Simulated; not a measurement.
**The substitutional impurity As_Al in Al2O3 (R-3c) at charge 0**

One charge state (0) of a substitutional impurity in Al2O3 (R-3c), run in a cell of 80 host atoms with 1 Al taken out and 1 As put in.

Main program and level: unnamed code; plane-wave PAW DFT, PBEsol; relaxation and single points of a defect supercell.

**1. The structure**

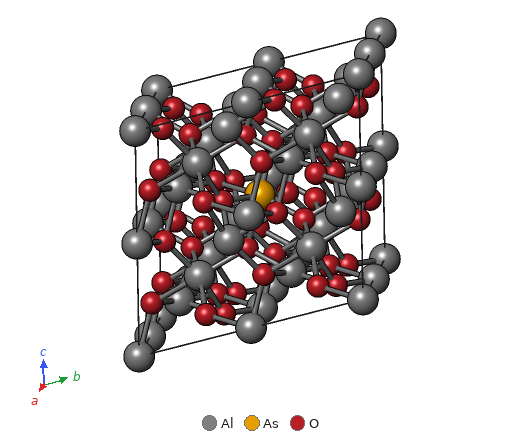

The cell as given, slightly off an axis (aluminium grey, arsenic orange, oxygen red). Bonds to atoms that aren't drawn are left out. Some periodic images of atoms are drawn too.

The cell holds 80 atoms: 31 Al, 1 As and 48 O. Cell: a = 10.278 Å, b = 10.278 Å, c = 10.278 Å, α = 55.3°, β = 55.3°, γ = 55.3°. It derives from Al2O3 (space group R-3c). Nearest the centre at fractional (0.426, 0.426, 0.426): As2 at 0.00 Å, O49 at 1.86 Å, O20 at 1.86 Å, O26 at 1.86 Å, O47 at 1.97 Å, O25 at 1.97 Å, O18 at 1.97 Å, Al1 at 2.66 Å.

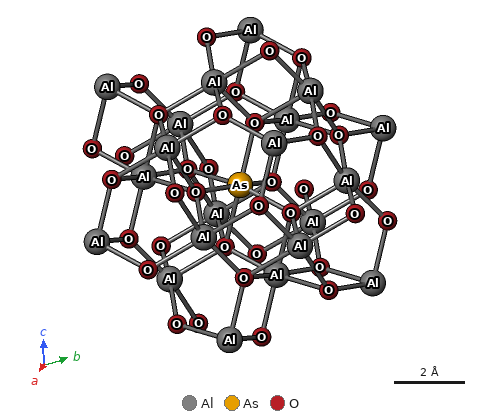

The atoms within 5 Å of the centre.

Known beforehand: the electronic dielectric constant, (3.29, 3.29, 3.26), and the static one, (9.66, 9.66, 11.75), from a response run on this crystal (DFPT, PBEsol) at that run's own cell.

The cell's shortest repeat is 9.5 Å.

**2. Relaxation, PBEsol**

Random displacements of about 0.05 Å break the site symmetry at the start, so that the relaxation can reach a distorted minimum if there is one. Forces are taken at one point at (¼, ¼, ¼).

Contents of q0.relax/input.yaml:

```yaml
crystal:
  lattice:
    - [4.77330533, 2.75586912, 8.67524507]
    - [-4.77330533, 2.75586912, 8.67524507]
    - [0.0, -5.51173823, 8.67524507]
  atoms:
    - { symbol: Al, position: [0.3239766, 0.3239766, 0.3239766] }
    - { symbol: As, position: [0.4260234, 0.4260234, 0.4260234] }
    - { symbol: Al, position: [0.0739766, 0.0739766, 0.0739766] }
    - { symbol: Al, position: [0.1760234, 0.1760234, 0.1760234] }
    - { symbol: O, position: [0.22208415, 0.02791585, 0.375] }
    - { symbol: O, position: [0.47208415, 0.125, 0.27791585] }
    - { symbol: O, position: [0.02791585, 0.375, 0.22208415] }
    - { symbol: O, position: [0.375, 0.22208415, 0.02791585] }
    - { symbol: O, position: [0.125, 0.27791585, 0.47208415] }
    - { symbol: O, position: [0.27791585, 0.47208415, 0.125] }
    - { symbol: Al, position: [0.3239766, 0.3239766, 0.8239766] }
    - { symbol: Al, position: [0.4260234, 0.4260234, 0.9260234] }
    - { symbol: Al, position: [0.0739766, 0.0739766, 0.5739766] }
    - { symbol: Al, position: [0.1760234, 0.1760234, 0.6760234] }
    - { symbol: O, position: [0.22208415, 0.02791585, 0.875] }
    - { symbol: O, position: [0.47208415, 0.125, 0.77791585] }
    - { symbol: O, position: [0.02791585, 0.375, 0.72208415] }
    - { symbol: O, position: [0.375, 0.22208415, 0.52791585] }
    - { symbol: O, position: [0.125, 0.27791585, 0.97208415] }
    - { symbol: O, position: [0.27791585, 0.47208415, 0.625] }
    - { symbol: Al, position: [0.3239766, 0.8239766, 0.3239766] }
    - { symbol: Al, position: [0.4260234, 0.9260234, 0.4260234] }
    - { symbol: Al, position: [0.0739766, 0.5739766, 0.0739766] }
    - { symbol: Al, position: [0.1760234, 0.6760234, 0.1760234] }
    - { symbol: O, position: [0.22208415, 0.52791585, 0.375] }
    - { symbol: O, position: [0.47208415, 0.625, 0.27791585] }
    - { symbol: O, position: [0.02791585, 0.875, 0.22208415] }
    - { symbol: O, position: [0.375, 0.72208415, 0.02791585] }
    - { symbol: O, position: [0.125, 0.77791585, 0.47208415] }
    - { symbol: O, position: [0.27791585, 0.97208415, 0.125] }
    - { symbol: Al, position: [0.3239766, 0.8239766, 0.8239766] }
    - { symbol: Al, position: [0.4260234, 0.9260234, 0.9260234] }
    - { symbol: Al, position: [0.0739766, 0.5739766, 0.5739766] }
    - { symbol: Al, position: [0.1760234, 0.6760234, 0.6760234] }
    - { symbol: O, position: [0.22208415, 0.52791585, 0.875] }
    - { symbol: O, position: [0.47208415, 0.625, 0.77791585] }
    - { symbol: O, position: [0.02791585, 0.875, 0.72208415] }
    - { symbol: O, position: [0.375, 0.72208415, 0.52791585] }
    - { symbol: O, position: [0.125, 0.77791585, 0.97208415] }
    - { symbol: O, position: [0.27791585, 0.97208415, 0.625] }
    - { symbol: Al, position: [0.8239766, 0.3239766, 0.3239766] }
    - { symbol: Al, position: [0.9260234, 0.4260234, 0.4260234] }
    - { symbol: Al, position: [0.5739766, 0.0739766, 0.0739766] }
    - { symbol: Al, position: [0.6760234, 0.1760234, 0.1760234] }
    - { symbol: O, position: [0.72208415, 0.02791585, 0.375] }
    - { symbol: O, position: [0.97208415, 0.125, 0.27791585] }
    - { symbol: O, position: [0.52791585, 0.375, 0.22208415] }
    - { symbol: O, position: [0.875, 0.22208415, 0.02791585] }
    - { symbol: O, position: [0.625, 0.27791585, 0.47208415] }
    - { symbol: O, position: [0.77791585, 0.47208415, 0.125] }
    - { symbol: Al, position: [0.8239766, 0.3239766, 0.8239766] }
    - { symbol: Al, position: [0.9260234, 0.4260234, 0.9260234] }
    - { symbol: Al, position: [0.5739766, 0.0739766, 0.5739766] }
    - { symbol: Al, position: [0.6760234, 0.1760234, 0.6760234] }
    - { symbol: O, position: [0.72208415, 0.02791585, 0.875] }
    - { symbol: O, position: [0.97208415, 0.125, 0.77791585] }
    - { symbol: O, position: [0.52791585, 0.375, 0.72208415] }
    - { symbol: O, position: [0.875, 0.22208415, 0.52791585] }
    - { symbol: O, position: [0.625, 0.27791585, 0.97208415] }
    - { symbol: O, position: [0.77791585, 0.47208415, 0.625] }
    - { symbol: Al, position: [0.8239766, 0.8239766, 0.3239766] }
    - { symbol: Al, position: [0.9260234, 0.9260234, 0.4260234] }
    - { symbol: Al, position: [0.5739766, 0.5739766, 0.0739766] }
    - { symbol: Al, position: [0.6760234, 0.6760234, 0.1760234] }
    - { symbol: O, position: [0.72208415, 0.52791585, 0.375] }
    - { symbol: O, position: [0.97208415, 0.625, 0.27791585] }
    - { symbol: O, position: [0.52791585, 0.875, 0.22208415] }
    - { symbol: O, position: [0.875, 0.72208415, 0.02791585] }
    - { symbol: O, position: [0.625, 0.77791585, 0.47208415] }
    - { symbol: O, position: [0.77791585, 0.97208415, 0.125] }
    - { symbol: Al, position: [0.8239766, 0.8239766, 0.8239766] }
    - { symbol: Al, position: [0.9260234, 0.9260234, 0.9260234] }
    - { symbol: Al, position: [0.5739766, 0.5739766, 0.5739766] }
    - { symbol: Al, position: [0.6760234, 0.6760234, 0.6760234] }
    - { symbol: O, position: [0.72208415, 0.52791585, 0.875] }
    - { symbol: O, position: [0.97208415, 0.625, 0.77791585] }
    - { symbol: O, position: [0.52791585, 0.875, 0.72208415] }
    - { symbol: O, position: [0.875, 0.72208415, 0.52791585] }
    - { symbol: O, position: [0.625, 0.77791585, 0.97208415] }
    - { symbol: O, position: [0.77791585, 0.97208415, 0.625] }
  host:
    repeats: [2, 2, 2]
    atoms:
      - { symbol: Al, position: [0.6479532, 0.6479532, 0.6479532] }
      - { symbol: Al, position: [0.8520468, 0.8520468, 0.8520468] }
      # ... 8 more atoms of the perfect host
basis:
  ecutwfc: 420
  xc_grid: 2
hamiltonian:
  xc: pbesol
  pseudopotentials: { kind: paw, paw: { folder: soft_1 }, xc_functional: pbe }
kpoints:
  mp_grid: { grid: [1, 1, 1], shift: [0.25, 0.25, 0.25] }
scf:
  occupations: { method: fixed }
  max_iter: 100
output:
  forces: true
  charged_corrections:
    epsilon: [3.29, 3.29, 3.26]
    static_epsilon: [9.66, 9.66, 11.75]
    defect_position: [0.426023, 0.426023, 0.426023]
relax:
  f_tol: 0.02
  max_steps: 80
  random_displacement: { amplitude: 0.05, seed: 3127 }
checkpoint:
  write: "../q0.relax.run"
  compress: false
  write_wavefunctions: true
  write_every: 100000
```

Run with:

```bash
dft run input.yaml --threads 4 --pin off --max-ram 7536MiB --backend cpu --events-out ev --progress --plain --runs-dir out
```

Numbers of over 12 decimals in the logs are rounded to 6 here.

The log of the run:

```text
[... repeated set-up lines and file paths are left out, and long positions are rounded to six places ...]
Engine: dft, aarch64-unknown-linux-gnu
Pseudopotentials: kind: paw
Pseudopotential: Al, paw, valence charge 3, recommended cutoff 420 eV (normal), soft_1/Al.paw
Pseudopotential: As, paw, valence charge 15, recommended cutoff 420 eV (normal), soft_1/As.paw
Pseudopotential: O, paw, valence charge 6, recommended cutoff 420 eV (normal), soft_1/O.paw
Functional definition: PBEsol
  exchange = pbesol_x
  correlation = pbesol_c
Crystal: 80 atoms, lattice volume = 684.717 Å³
Basis set: ecut = 420 eV, 13355 PW (Γ), exchange–correlation on 144×144×144 points (8 copies of the dense FFT grid, shifted against one another)
Bands: 278, of which v1, the nominal top of the filled ones, is band 198 counted from 1 (197 counted from 0)
Symmetry: 1 space group operations
k-points: 1
Non-local potential: Al, projectors of the file, l = 0: 2, l = 1: 2, l = 2: 1
Non-local potential: As, projectors of the file, l = 0: 2, l = 1: 2, l = 2: 3, l = 3: 1
Non-local potential: O, projectors of the file, l = 0: 2, l = 1: 2, l = 2: 1
PAW form: soft (Blöchl's): semilocal exchange-correlation on the pseudo side does not see the compensation charge
PAW frozen core: Al, regenerated for the run's functional, and the local potential with it (the file was generated under x = pbe(κ = 0.804, μ = 0.219515), c = pbe(β = 0.066725))
PAW frozen core: As, regenerated for the run's functional, and the local potential with it (the file was generated under x = pbe(κ = 0.804, μ = 0.219515), c = pbe(β = 0.066725))
PAW frozen core: O, regenerated for the run's functional, and the local potential with it (the file was generated under x = pbe(κ = 0.804, μ = 0.219515), c = pbe(β = 0.066725))
PAW one-centre angular grid: Al, 110 points (default); XC on 64 Gauss nodes
PAW one-centre angular grid: As, 590 points (default); XC on 64 Gauss nodes
PAW one-centre angular grid: O, 110 points (default); XC on 64 Gauss nodes
Initial density: superposition of atomic densities (chi_scale 0.1, normalization cell, long waves kept (reshape's long-wave potential 0.31 eV rms))
Initial wavefunctions: pseudopotential atomic-orbital guess
Functional: x = pbesol(κ = 0.804, μ = 0.123457), c = pbesol(β = 0.046)
SCF iter   1: F=—  HF=-48134.593932 eV  |F-HF|=—  |Δ(HF+E_count)|=         —  Δρ=1.17e-1  dr2=9.02e1  ethr=3.10e-3  ⟨swp⟩=5.0  Hψ=898  notcnv=0  defer=78
preconditioner: auto → Resta (q_TF=auto, 2.490 Å⁻¹)  ε∞=3.3  [insulator: Δε(μ)=3.650 eV  Ē_g=18.234 eV  n_scr=174 (ndim 8)  ℏωp=27.9 eV  f_vac=0.000  ε∞_Penn≈3.3]
SCF iter   2: F=—  HF=-48110.298561 eV  |F-HF|=—  |Δ(HF+E_count)|=    2.43e1  Δρ=4.19e-2  dr2=6.65e0  ethr=3.10e-3  ⟨swp⟩=3.0  Hψ=490  notcnv=0  defer=78
SCF iter   3: F=—  HF=-48108.748877 eV  |F-HF|=—  |Δ(HF+E_count)|=    1.55e0  Δρ=2.02e-2  dr2=1.70e0  ethr=1.68e-3  ⟨swp⟩=2.0  Hψ=206  notcnv=0  defer=78
SCF iter   4: F=—  HF=-48108.436287 eV  |F-HF|=—  |Δ(HF+E_count)|=   3.13e-1  Δρ=1.76e-3  dr2=1.30e-2  ethr=4.30e-4  ⟨swp⟩=2.0  Hψ=486  notcnv=0  defer=78
SCF iter   5: F=—  HF=-48108.442732 eV  |F-HF|=—  |Δ(HF+E_count)|=   6.44e-3  Δρ=9.07e-4  dr2=4.32e-3  ethr=3.28e-6  ⟨swp⟩=3.0  Hψ=404  notcnv=0  defer=78
SCF iter   6: F=—  HF=-48108.441884 eV  |F-HF|=—  |Δ(HF+E_count)|=   8.48e-4  Δρ=2.41e-4  dr2=3.51e-4  ethr=1.09e-6  ⟨swp⟩=2.0  Hψ=403  notcnv=0  defer=78
SCF iter   7: F=—  HF=-48108.442039 eV  |F-HF|=—  |Δ(HF+E_count)|=   1.54e-4  Δρ=1.43e-4  dr2=1.18e-4  ethr=8.87e-8  ⟨swp⟩=2.0  Hψ=476  notcnv=0  defer=78
SCF iter   8: F=-48108.442032 eV  HF=-48108.442034 eV  |F-HF|=2.13e-6  |Δ(HF+E_count)|=   4.28e-6  Δρ=3.31e-5  dr2=7.78e-6  ethr=2.53e-9  ⟨swp⟩=3.0  Hψ=904  notcnv=0
SCF 1 converged in 8 iterations: F = -48108.442032 eV  dr2 = 7.78e-6
  greatest PAW one-centre occupation: 1.000 electrons in one spin orbital (limit 2), on the As atom at site 1 (counted from 0), in its partial waves of l = 2
relax step   1: F+E_penalty+E_count = -48108.44203230 eV  Δ(F+E_penalty+E_count) = +0.000e0 eV  max|allowed force component| = 4.018e0 eV/Å  Δτ_max = 0.0000 Å  (8 SCF iters, dr2 threshold 1.00e-5 eV, accepted)
[... the SCF cycles and remarks between the steps are left out from here to the last step ...]
relax step   2: F+E_penalty+E_count = -48111.11199565 eV  Δ(F+E_penalty+E_count) = -2.670e0 eV  max|allowed force component| = 1.792e0 eV/Å  Δτ_max = 0.1111 Å  (6 SCF iters, dr2 threshold 1.00e-4 eV, accepted)
relax step   3: F+E_penalty+E_count = -48112.32089049 eV  Δ(F+E_penalty+E_count) = -1.209e0 eV  max|allowed force component| = 3.791e-1 eV/Å  Δτ_max = 0.1314 Å  (6 SCF iters, dr2 threshold 1.00e-4 eV, accepted)
relax step   4: F+E_penalty+E_count = -48112.35840840 eV  Δ(F+E_penalty+E_count) = -3.752e-2 eV  max|allowed force component| = 6.146e-2 eV/Å  Δτ_max = 0.0319 Å  (6 SCF iters, dr2 threshold 8.98e-6 eV, accepted)
SCF iter   1: F=—  HF=-48112.358760 eV  |F-HF|=—  |Δ(HF+E_count)|=         —  Δρ=2.53e-4  dr2=3.74e-4  ethr=1.27e-6  ⟨swp⟩=4.0  Hψ=543  notcnv=0  defer=78
SCF iter   2: F=—  HF=-48112.358641 eV  |F-HF|=—  |Δ(HF+E_count)|=   1.19e-4  Δρ=1.17e-4  dr2=9.52e-5  ethr=9.44e-8  ⟨swp⟩=2.0  Hψ=485  notcnv=0  defer=78
SCF iter   3: F=—  HF=-48112.359089 eV  |F-HF|=—  |Δ(HF+E_count)|=   4.48e-4  Δρ=4.51e-5  dr2=1.05e-5  ethr=2.40e-8  ⟨swp⟩=2.0  Hψ=401  notcnv=0  defer=78
SCF iter   4: F=—  HF=-48112.359087 eV  |F-HF|=—  |Δ(HF+E_count)|=   1.71e-6  Δρ=1.76e-5  dr2=1.88e-6  ethr=2.66e-9  ⟨swp⟩=2.0  Hψ=400  notcnv=0  defer=78
SCF iter   5: F=—  HF=-48112.359087 eV  |F-HF|=—  |Δ(HF+E_count)|=   2.91e-7  Δρ=6.05e-6  dr2=2.13e-7  ethr=4.74e-10  ⟨swp⟩=2.0  Hψ=347  notcnv=0  defer=78
SCF iter   6: F=-48112.359086 eV  HF=-48112.359086 eV  |F-HF|=2.73e-9  |Δ(HF+E_count)|=   5.22e-8  Δρ=1.55e-6  dr2=1.43e-8  ethr=2.53e-11  ⟨swp⟩=4.0  Hψ=780  notcnv=0
SCF 5 converged in 6 iterations: F = -48112.359086 eV  dr2 = 1.43e-8
relax step   5: F+E_penalty+E_count = -48112.35908647 eV  Δ(F+E_penalty+E_count) = -6.781e-4 eV  max|allowed force component| = 1.205e-2 eV/Å  Δτ_max = 0.0035 Å  (6 SCF iters, accepted)
NSCF: frozen V_eff on 1 k-points
the band table was solved once a step of the walk had ended and its energy, with any forces and stress, was formed, with the checks that follow a solve (1422 applications of the Hamiltonian). They found nothing against the state; [...]
SCF converged after 6 iterations
Free energy (F): -48112.359086 eV
Harris-Foulkes:  -48112.359086 eV  (|F-HF|=2.73e-9)
Internal energy: -48112.359086 eV  (E = F + TS)
E sigma→0 (E₀):  -48112.359086 eV
Fermi energy:    9.772274 eV
--- Per-component energies (eV) ---
  E_band       = 256.298591
  E_kinetic    = 9172.904025
  E_local      = -18036.099594  (includes V_loc(G=0)·N_el)
  E_nonlocal   = 2430.974900
  E_hartree    = 7243.333193
  E_xc         = -4714.596976
  E_vxc        = -5461.143846  (∫ρ·V_xc dr)
  E_paw        = -23694.562254  (= ΣΔE_a)
  E_vpaw       = -2337.040285  (= ΣTr[D̂ρ^β])
  E_aug_tail   = 0.038036  (compensation charges beyond the density's cutoff)
  E_ewald      = -20517.603977
  E_core_change = 3.253561  (= ΣΔE_core)
  E_smearing   = -0.000000  (= −TS)
  E_closure    = -0.000000  (closes the sum)
  Σ components = -48112.359086   (vs F -48112.359086, Δ=0.00e0)
--- Forces (eV/Å), atoms counted from 1 ---
  atom   1  Al     0.00173367    -0.00003641    -0.00502194
  atom   2  As    -0.00153053     0.00342766    -0.01205025
  [... 15 atoms left out ...]
  atom  18  O     -0.00098769     0.00187799     0.00027991
  [... 1 atom left out ...]
  atom  20  O     -0.00321058    -0.00338850     0.00272516
  [... 4 atoms left out ...]
  atom  25  O      0.00341319    -0.00001709     0.00265412
  atom  26  O     -0.00104676     0.00209787     0.00197537
  [... 20 atoms left out ...]
  atom  47  O     -0.00147086    -0.00295732     0.00217400
  [... 1 atom left out ...]
  atom  49  O      0.00434317    -0.00144373     0.00376959
  [... 3 atoms left out ...]
  atom  53  Al    -0.00164794     0.00407367    -0.00191287
  [... 9 atoms left out ...]
  atom  63  Al    -0.00253610    -0.00251905    -0.00127687
  [... 17 atoms left out ...]
  max |Σ_I F_I| component: 2.74e-5 eV/Å
--- Band table (eV) ---
  k-point 0: bands = ["-26.4831", "-26.4830", "-26.4716", "-26.4692", [... 270 left out ...] "20.6089", "20.6693", "20.7395", "20.8105"]
--- Relaxed structure (5 steps of the walk, 5 accepted, 0 SCFs on fresh bases) ---
  F+E_penalty+E_count = -48112.35908647 eV   max|allowed force component| = 1.205e-2 eV/Å
  atoms:
    - { symbol: Al, position: [0.324314, 0.324315, 0.323388] }
    - { symbol: As, position: [0.430533, 0.430423, 0.429642] }
    [... 15 atoms left out ...]
    - { symbol: O, position: [0.378028, 0.209841, 0.528677] }
    [... 1 atom left out ...]
    - { symbol: O, position: [0.257176, 0.473524, 0.647256] }
    [... 4 atoms left out ...]
    - { symbol: O, position: [0.209825, 0.529540, 0.377103] }
    - { symbol: O, position: [0.473617, 0.648148, 0.256216] }
    [... 20 atoms left out ...]
    - { symbol: O, position: [0.529587, 0.377979, 0.208928] }
    [... 1 atom left out ...]
    - { symbol: O, position: [0.648157, 0.257138, 0.472665] }
    [... 3 atoms left out ...]
    - { symbol: Al, position: [0.577956, 0.068066, 0.574596] }
    [... 9 atoms left out ...]
    - { symbol: Al, position: [0.575484, 0.577901, 0.067229] }
    [... 17 atoms left out ...]
```

Wall time 48 s (4 threads of Arm Neoverse V1, shared host); peak memory 1.4 GiB; 3 min of CPU time.

Step by step:

| step | energy less that of the first step (eV) | largest force component (eV/Å) |
| --- | --- | --- |
| 1 | 0.0000 | 4.0176 |
| 2 | -2.6700 | 1.7924 |
| 3 | -3.8789 | 0.3791 |
| 4 | -3.9164 | 0.0615 |
| 5 | -3.9171 | 0.0121 |

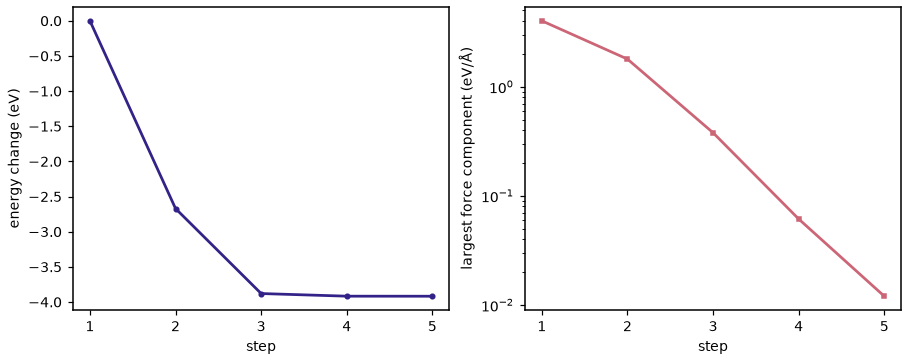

Energy and largest force along the relaxation.

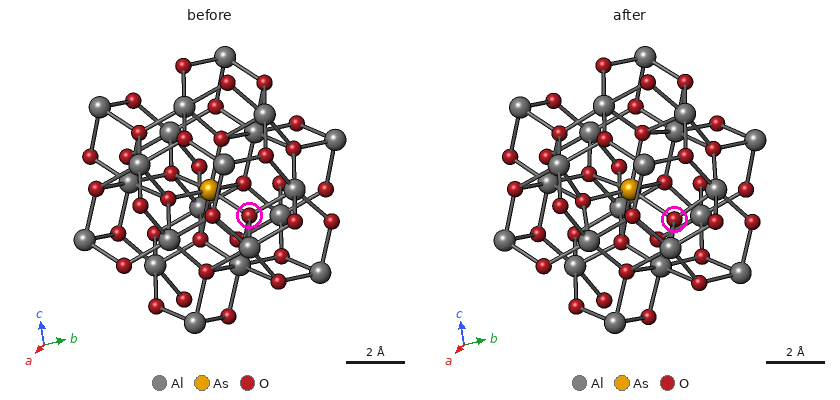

Before and after: the atoms that start within 5 Å of the centre. O26, which moves most, is ringed if it is among them.

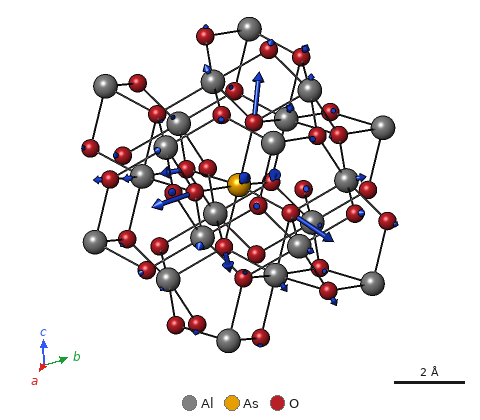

Displacements in the relaxation from the typed sites near the centre, exaggerated, the mean shift taken out; the longest in the cell stands for 0.21 Å.

The atoms that moved most (Å, from the sites as typed, ahead of the random displacement, the mean shift of all atoms taken out):

| atom | dx | dy | dz | length |
| --- | --- | --- | --- | --- |
| O26 | -0.103 | 0.183 | 0.028 | 0.212 |
| O20 | -0.106 | -0.181 | 0.028 | 0.212 |
| O49 | 0.210 | -0.002 | 0.028 | 0.211 |
| As2 | 0.000 | 0.000 | 0.111 | 0.111 |
| O25 | -0.066 | -0.046 | -0.071 | 0.108 |
| O47 | -0.006 | 0.080 | -0.071 | 0.108 |
| O18 | 0.073 | -0.035 | -0.071 | 0.107 |
| Al41 | 0.034 | 0.030 | 0.025 | 0.052 |

The largest force component ends at 0.0121 eV/Å, within the tolerance of 0.02 eV/Å. The energy fell by 3.92 eV, counted from the randomly displaced start.

Neighbours of As2 at the end:

| atom | distance (Å) |
| --- | --- |
| O49 | 2.017 |
| O20 | 2.018 |
| O26 | 2.018 |
| O18 | 2.147 |
| O47 | 2.148 |
| O25 | 2.148 |
| Al1 | 2.764 |
| Al53 | 2.868 |
| Al33 | 2.868 |
| Al63 | 2.868 |

(Part 1 of 2 ends here.)

[Logs are printed without paths, hosts, clocks, repeated set-up lines and the standing remarks that a program may print on its own settings, such as how far it seeks lower states.]

[Hosts, paths, dates, database ids (printed as entryN), source tags and the programs' standing remarks are cut or masked in the printed files.]

[A defect's name tells the site on which it was built; relaxed atoms can leave that site.]

[For some hosts the program warned that the k-mesh of the response run may be too coarse for force constants and the static dielectric constant; such warnings are not shown here.]
